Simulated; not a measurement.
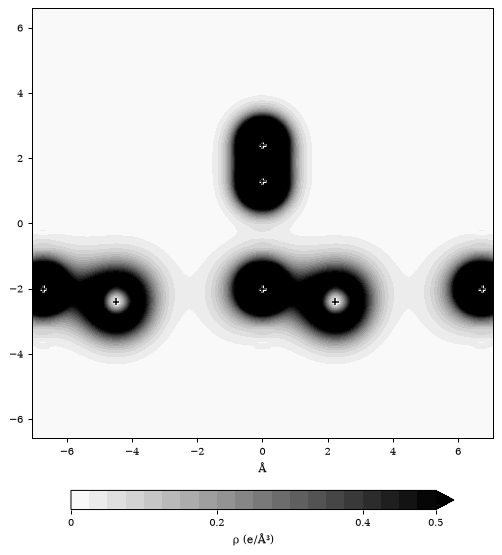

The valence charge density (pseudo) on a plane through atoms (crosses mark nuclei in the plane).

All numbers below come from DFT PBE+D3(BJ), scalar-relativistic, plane waves, PAW.

Candidates:
A. GaAs (slab), a = 3.77 Å, b = 3.77 Å, c = 28.00 Å, α = 90.00°, β = 90.00°, γ = 120.00°. A point of a scan over the structure, not its minimum; not relaxed (largest force 1.2 eV/Å); PAW files of the earlier set (soft_1).
B. SnNO (slab), a = 3.82 Å, b = 3.82 Å, c = 21.16 Å, α = 90.00°, β = 90.00°, γ = 90.00°. A point of a scan over the structure, not its minimum; not relaxed (largest force 0.5 eV/Å); PAW files of the earlier set (soft_1).
C. Ga2P2N (slab), a = 7.76 Å, b = 7.76 Å, c = 17.00 Å, α = 90.00°, β = 90.00°, γ = 120.00°. A point of a scan over the structure, not its minimum; PAW files of the earlier set (soft_1).

> Which system is this?

Candidate C: Ga2P2N on the (110) plane of the calculation cell, a cut from vacuum to vacuum, which holds Ga, P and N. N–N (1.10 Å): ρ at the midpoint is about 4.5 e/Å³. Ga–P (2.28 Å): the density is about 0.62 e/Å³ at the midpoint.

Wall times: PBE+D3(BJ) single point (2 runs, 2 to 6 atoms), 11 to 23 s each; PBE+D3(BJ) relaxation (10 atoms), 4.6 min. They ran on one thread of Arm Neoverse V1 or Arm Neoverse V2. This isn't a like-for-like benchmark. The hosts were shared, and the program was a development build.
